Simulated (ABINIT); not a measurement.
# The band structure of MgS

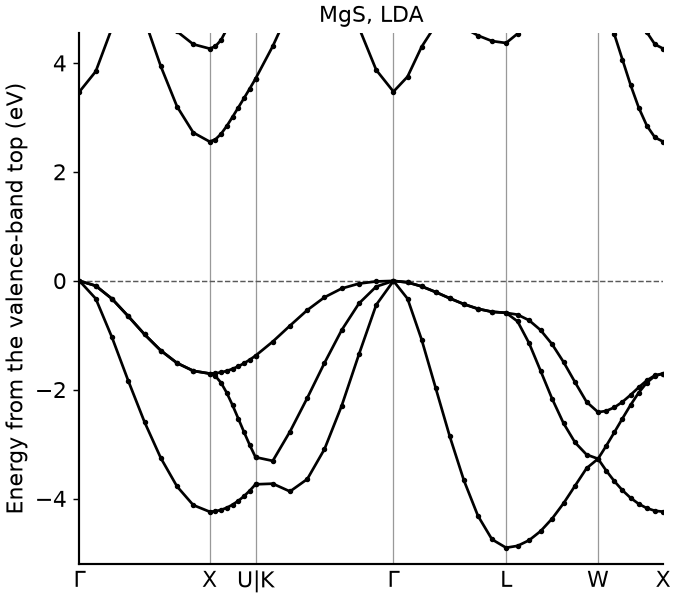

Niningerite (MgS) (space group Fm3̄m, No. 225); a = 5.203 Å. These bands were computed with LDA in ABINIT (a plane-wave cutoff of 1034 eV). Dots are the computed points. Zero is the top of the valence band.

Along this path the valence-band top lies at Γ and the conduction-band bottom at X. That makes an indirect gap of 2.56 eV. Vertical transitions start at 3.48 eV, at Γ. The top valence bands (3 of them) reach down to −4.9 eV. LDA as a rule gives too small a gap, so the measured one is probably larger.

Measured cost of this study's runs, whether or not they are used above (ABINIT, LDA, MgS, 2 atoms, cutoff 38 Ha), all on 4 MPI ranks of Arm Neoverse V2, shared host:

| run | k-mesh | wall time |
| --- | --- | --- |
| SCF | 6×6×6 | 5.5 s |
| bands | – | 7.8 s |

Each time is that of one step. Some steps read the files of earlier runs, which need not all be listed here.
